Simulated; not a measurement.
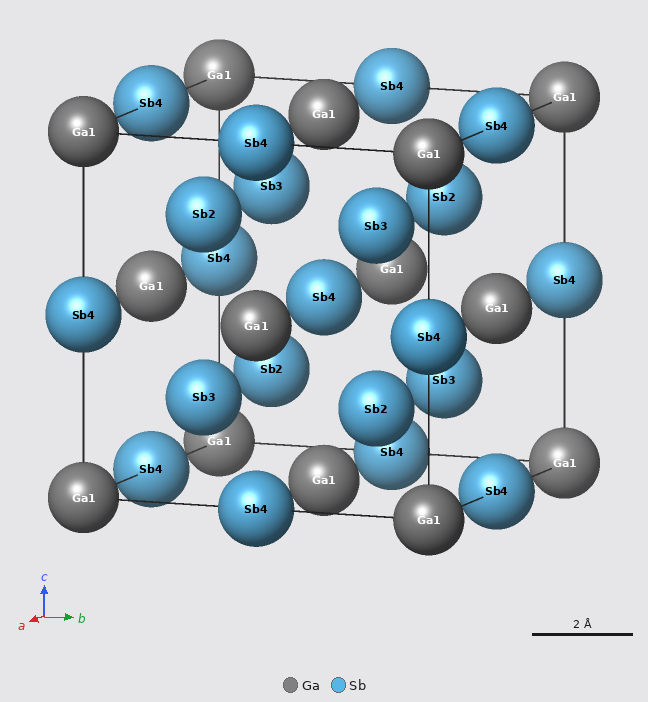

*The structure (spheres-only view of the cell 4 times as large as that of the calculation, set on its symmetry axes, seen slightly off an axis; atoms are numbered from 1 in the order of the input).*

**Run report: GaSb$_{3}$, single-point calculation**

The run: single-point calculation of GaSb$_{3}$ (Fm-3m, 4 atoms in the cell). Method and program: DFT PBE, scalar-relativistic, plane waves, PAW, PAW set soft_1, no spin polarisation.

The structure derives from a Materials Project entry. Figures and captions count atoms from 1; the log counts them from 0 in places.

**What the program printed**
```
Engine: dft, aarch64-unknown-linux-gnu
Pseudopotentials: kind: paw
Pseudopotential: Ga, paw, valence charge 13, recommended cutoff 420 eV (normal), [file]
Pseudopotential: Sb, paw, valence charge 15, recommended cutoff 420 eV (normal), [file]
Functional definition: PBE
  parameter kappa = 0.804
  parameter beta = 0.06672455060314922
  exchange = pbe_x(kappa = kappa, mu = beta*pi^2/3)
  correlation = pbe_c(beta = beta)
Crystal: 4 atoms, lattice volume = 103.840 Å³
Basis set: ecut = 420 eV, 2085 PW (Γ), exchange–correlation on 72×72×72 points (8 copies of the dense FFT grid, shifted against one another)
Bands: 35, of which v1, the nominal top of the filled ones, is band 29 counted from 1 (28 counted from 0)
Symmetry: 48 space group operations
Space group: Fm-3m (ITA 225), of the structure as read, at distance tolerance 4.7e-5 Å
k-points: 8 of 64
Non-local potential: Ga, projectors of the file, l = 0: 2, l = 1: 2, l = 2: 3, l = 3: 1
Non-local potential: Sb, projectors of the file, l = 0: 2, l = 1: 2, l = 2: 2, l = 3: 1
PAW form: soft (Blöchl's): semilocal exchange-correlation on the pseudo side does not see the compensation charge
PAW one-centre angular grid: Ga, 590 points (default); XC on 64 Gauss nodes
PAW one-centre angular grid: Sb, 590 points (default); XC on 64 Gauss nodes
Initial density: superposition of atomic densities (chi_scale 0.1, normalization cell, long waves kept (reshape's long-wave potential 0.00 eV rms))
Initial wavefunctions: pseudopotential atomic-orbital guess
Functional: x = pbe(κ = 0.804, μ = 0.2195149727645171), c = pbe(β = 0.06672455060314922)
SCF iter   1: F=—  HF=-23235.913245 eV  |F-HF|=—  |Δ(HF+E_count)|=         —  Δρ=1.98e-2  dr2=6.41e-1  ethr=3.10e-3  ⟨swp⟩=8.5  Hψ=1225  notcnv=0
preconditioner: auto → Resta (q_TF=auto, 2.476 Å⁻¹)  ε∞=3.9  [insulator: Δε(μ)=0.105 eV  Ē_g=11.365 eV  σ=0.100 eV  W_gap=0.51  n_scr=26 (ndim 8)  ℏωp=19.3 eV  f_vac=0.000  D(μ)=5.33/eV (n_scr^D=58)  ε∞_Penn≈3.9]
SCF iter   2: F=—  HF=-23235.744193 eV  |F-HF|=—  |Δ(HF+E_count)|=   1.69e-1  Δρ=9.24e-3  dr2=1.24e-1  ethr=1.10e-3  ⟨swp⟩=2.6  Hψ=388  notcnv=0  defer=7
SCF iter   3: F=—  HF=-23235.706032 eV  |F-HF|=—  |Δ(HF+E_count)|=   3.82e-2  Δρ=3.87e-3  dr2=9.36e-3  ethr=2.15e-4  ⟨swp⟩=2.0  Hψ=425  notcnv=0  defer=7
SCF iter   4: F=—  HF=-23235.699146 eV  |F-HF|=—  |Δ(HF+E_count)|=   6.89e-3  Δρ=9.20e-4  dr2=9.39e-4  ethr=1.61e-5  ⟨swp⟩=2.0  Hψ=391  notcnv=0  defer=7
SCF iter   5: F=—  HF=-23235.699184 eV  |F-HF|=—  |Δ(HF+E_count)|=   3.82e-5  Δρ=2.51e-4  dr2=5.79e-5  ethr=1.62e-6  ⟨swp⟩=2.0  Hψ=384  notcnv=0  defer=7
SCF iter   6: F=—  HF=-23235.699170 eV  |F-HF|=—  |Δ(HF+E_count)|=   1.38e-5  Δρ=3.33e-5  dr2=1.37e-6  ethr=9.98e-8  ⟨swp⟩=2.5  Hψ=474  notcnv=0  defer=7
SCF iter   7: F=—  HF=-23235.699170 eV  |F-HF|=—  |Δ(HF+E_count)|=   2.77e-7  Δρ=1.26e-5  dr2=7.60e-8  ethr=1.72e-10  ⟨swp⟩=7.4  Hψ=1566  notcnv=0
SCF iter   8: F=-23235.699170 eV  HF=-23235.699170 eV  |F-HF|=3.38e-9  |Δ(HF+E_count)|=   2.30e-7  Δρ=4.58e-6  dr2=1.42e-8  ethr=1.31e-10  ⟨swp⟩=5.0  Hψ=1010  notcnv=0
SCF 1 converged in 8 iterations: F = -23235.699170 eV  dr2 = 1.42e-8
  greatest PAW one-centre occupation: 0.996 electrons in one spin orbital (limit 2), on the Sb atom at site 3 (counted from 0), in its partial waves of l = 2
```

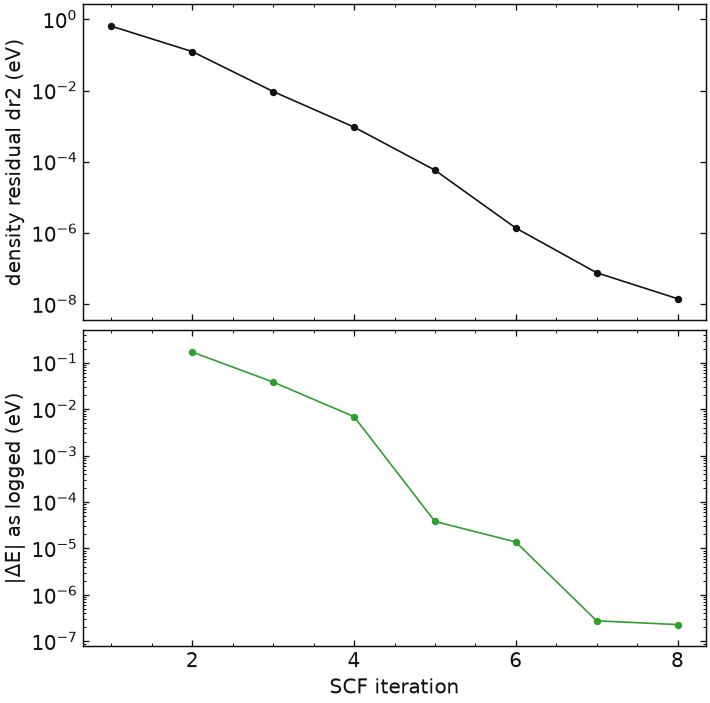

*Convergence of the self-consistent field: density residual dr2 and size of the energy change against the SCF iteration.*

The residual falls at every step.

```
SCF converged after 8 iterations
Free energy (F): -23235.699170 eV
Harris-Foulkes:  -23235.699170 eV  (|F-HF|=3.38e-9)
Internal energy: -23235.665667 eV  (E = F + TS)
E sigma→0 (E₀):  -23235.682418 eV
Entropy (-TS):   -0.033504 eV (-8.376 meV/atom)
Fermi energy:    10.896688 eV
--- Per-component energies (eV) ---
  E_band       = -488.013812
  E_kinetic    = 593.933724
  E_local      = -5655.121644  (includes V_loc(G=0)·N_el)
  E_nonlocal   = 1069.029945
  E_hartree    = 2645.378436
  E_xc         = -359.402061
  E_vxc        = -327.297097  (∫ρ·V_xc dr)
  E_paw        = -15612.046898  (= ΣΔE_a)
  E_vpaw       = -1459.314027  (= ΣTr[D̂ρ^β])
  E_aug_tail   = 0.000240  (compensation charges beyond the density's cutoff)
  E_ewald      = -5917.437409
  E_smearing   = -0.033504  (= −TS)
  E_closure    = -0.000000  (closes the sum)
  Σ components = -23235.699170   (vs F -23235.699170, Δ=0.00e0)
--- Forces (eV/Å), atoms counted from 1 ---
  atom   1  Ga    -0.00000000     0.00000000     0.00000000
  atom   2  Sb     0.00000000    -0.00000000     0.00000000
  atom   3  Sb     0.00000000     0.00000000    -0.00000000
  atom   4  Sb     0.00000000    -0.00000000     0.00000000
  max |Σ_I F_I| component: 6.36e-18 eV/Å
--- Stress (GPa, compression-positive) ---
       -2.362559      -0.000000      -0.000000
       -0.000000      -2.362559       0.000000
       -0.000000      -0.000000      -2.362559
  P = ⅓ Tr σ = -2.3626 GPa (-23.626 kbar)
--- Band table (eV; the first three rows and the last of 8) ---
  k-point 0: bands = ["-18.5341", "-18.5341", "-18.5341", "-18.5254", "-18.5254", "-18.3861", "-18.3861", "-18.3837", "-18.3837", "-18.3837", "-18.3595", "-18.3595", "-18.3595", "-18.3567", "-18.3567", "-3.9622", "-3.9622", "-3.9622", "-3.9499", "-3.9499", "-1.5892", "3.2026", "4.2567", "7.7750", "8.3031", "8.3031", "8.3031", "8.4720", "8.4720", "8.4720", "10.1886", "10.1886", "10.1886", "14.3564", "14.3564"]
  k-point 1: bands = ["-18.5363", "-18.5363", "-18.5327", "-18.5233", "-18.5233", "-18.3836", "-18.3836", "-18.3799", "-18.3799", "-18.3771", "-18.3676", "-18.3631", "-18.3631", "-18.3589", "-18.3589", "-3.9647", "-3.9611", "-3.9611", "-3.9502", "-3.9502", "-1.1145", "2.4088", "3.5529", "6.4266", "7.5248", "7.5248", "8.1208", "8.7744", "8.7744", "10.7965", "10.7965", "11.5486", "12.8743", "14.7770", "16.0500"]
  k-point 2: bands = ["-18.5385", "-18.5385", "-18.5306", "-18.5212", "-18.5212", "-18.3771", "-18.3771", "-18.3769", "-18.3746", "-18.3746", "-18.3728", "-18.3728", "-18.3701", "-18.3606", "-18.3606", "-3.9676", "-3.9602", "-3.9602", "-3.9504", "-3.9504", "-0.0614", "0.8051", "3.2671", "5.7097", "7.3252", "7.3252", "8.2713", "8.2713", "10.4764", "10.8164", "12.9240", "12.9240", "13.8547", "13.8547", "14.5741"]
  k-point 7: bands = ["-18.5404", "-18.5339", "-18.5339", "-18.5212", "-18.5197", "-18.3838", "-18.3838", "-18.3805", "-18.3787", "-18.3731", "-18.3668", "-18.3668", "-18.3643", "-18.3643", "-18.3551", "-3.9645", "-3.9645", "-3.9578", "-3.9531", "-3.9501", "1.0614", "1.2849", "1.2849", "3.8865", "7.8844", "7.8844", "8.3739", "8.4603", "12.2646", "12.3840", "13.0320", "13.0320", "14.1602", "14.8201", "14.8201"]
```

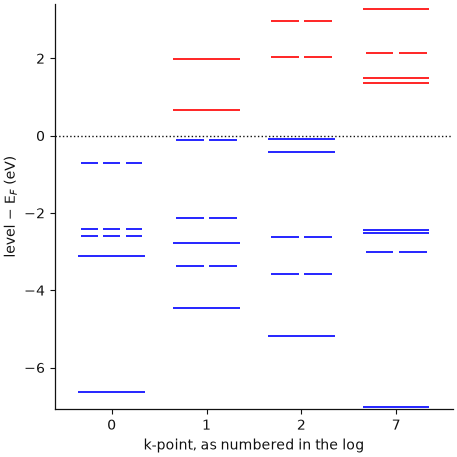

*Kohn–Sham levels near the Fermi level (dotted) at the few k-points that the log prints; levels within 0.02 eV of each other stand side by side.*

The system is metallic on the full mesh.

The run was set up as follows.

**Input**
```yaml
crystal:
  lattice:
    - [0.0, 3.730595, 3.730595]
    - [3.730595, 0.0, 3.730595]
    - [3.730595, 3.730595, 0.0]
  atoms:
    - { symbol: Ga, position: [0.0, 0.0, 0.0] }
    - { symbol: Sb, position: [0.25, 0.25, 0.25] }
    - { symbol: Sb, position: [0.75, 0.75, 0.75] }
    - { symbol: Sb, position: [0.5, 0.5, 0.5] }
basis:
  ecutwfc: 420
kpoints:
  mp_grid: { grid: [4, 4, 4] }
hamiltonian:
  xc: pbe
  pseudopotentials: { kind: paw, paw: { folder: soft_1 } }
scf:
  occupations: { method: gaussian, width: 0.1 }
output:
  forces: true
  stress: true
  eigenvalues: true
```

Launched with:
```bash
dft run input.yaml --threads 4 --pin off --max-ram 8192MiB --backend cpu --events-out ev --progress --plain --runs-dir out
```

**Summary**

| quantity | value |
| --- | --- |
| outcome | converged |
| space group (tolerance 0.01 Å) | Fm-3m (225) |
| electrons treated | 58 |
| free energy | −23235.6992 eV |
| Fermi energy | 10.897 eV |
| gap on the k-point mesh | none (metallic) |
| pressure | −2.36 GPa |
| largest force (length of the vector) | under 0.001 eV/Å |
| hardware | 4 threads of Arm Neoverse N1, 98 GiB of memory available, shared host |
| wall time | 1.5 s (CPU time 4.4 s) |
| peak memory | 0.38 GiB |
